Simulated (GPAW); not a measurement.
System: TiNCl, space group Pmmn (No. 59).

Structure:
```yaml
crystal:
  lattice:
    - [3.25800, 0.00000, 0.00000]
    - [0.00000, 3.93700, 0.00000]
    - [0.00000, 0.00000, 7.80300]
  atoms:
    - { symbol: Ti, position: [0.50000, 0.00000, 0.90000] }
    - { symbol: Ti, position: [0.00000, 0.50000, 0.10000] }
    - { symbol: Cl, position: [0.00000, 0.00000, 0.67000] }
    - { symbol: Cl, position: [0.50000, 0.50000, 0.33000] }
    - { symbol: N, position: [0.00000, 0.00000, 0.05000] }
    - { symbol: N, position: [0.50000, 0.50000, 0.95000] }
```

Calculation (GPAW 26.7.0): PAW DFT in plane waves, on a grid or in atomic orbitals, no spin polarisation; energies at scaled volumes of the given cell, shape and fractions fixed, counted from the fit's minimum, third-order Birch-Murnaghan fit. Level: optPBE-vdW.

- k mesh: 5×4×2
- occupations: Fermi–Dirac
- smearing width: 0.05 eV
- potentials: GPAW PAW data sets (gpaw data 1.2.1)
- wave cutoff: 800 eV
- program settings: basis pw

What does the calculation give for the energy against volume? The volume takes the values 15.68, 16.01, 16.35, 16.68, 17.01, 17.35, 17.68 Å³/atom.

A third-order Birch–Murnaghan fit gives V0 = 17.25 Å³/atom, B0 = 118 GPa and B′ = 4.6. The energy is 62.49 meV/atom at volume 15.68 Å³/atom and 3.85 meV/atom at 17.68 Å³/atom; the lowest computed point is at volume 17.35 Å³/atom (0.19 meV/atom), in a single well.

| volume (Å³/atom) | energy (meV/atom) |
| --- | --- |
| 15.68 | 62.49 |
| 16.01 | 37.25 |
| 16.35 | 19.02 |
| 16.68 | 7.28 |
| 17.01 | 1.21 |
| 17.35 | 0.19 |
| 17.68 | 3.85 |

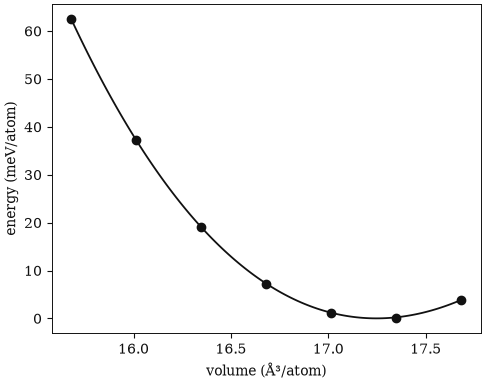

Keep in mind: coarse k mesh; shape and atomic fractions are frozen while scaling, which makes layered, chain and framework solids too stiff.

Timing: the optPBE-vdW equation of state behind this (6 atoms in its input) took 12 min on one thread of Arm Neoverse V1. The host was shared with other jobs, which can slow a run.
